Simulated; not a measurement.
# TiPd: crystal structure

TiPd, cubic, space group Pm3̄m (No. 221), with a = 3.132 Å. Cell and atoms were relaxed with PBEsol.

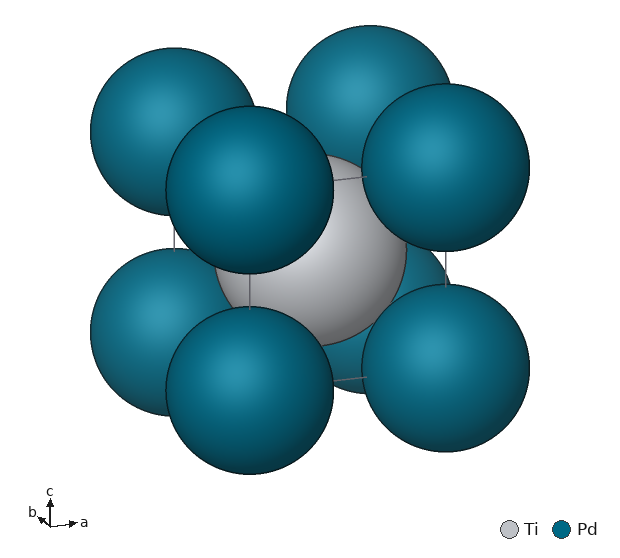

Balls are drawn so that nearest neighbours touch.

Around each Ti lie eight Pd and six Ti, eight at 2.71 Å and six at 3.13 Å. Around each Pd lie eight Ti, at the corners of a regular cube, 2.71 Å away.

The conventional cell holds 1 formula unit in 30.7 Å³, which makes a density of 8.34 g/cm³.

Measured cost: 6.2 s on 4 threads of Arm Neoverse V1, shared host (cell relaxation, PBEsol, TiPd, 2 atoms, k-mesh 16×16×16, cutoff 420 eV).
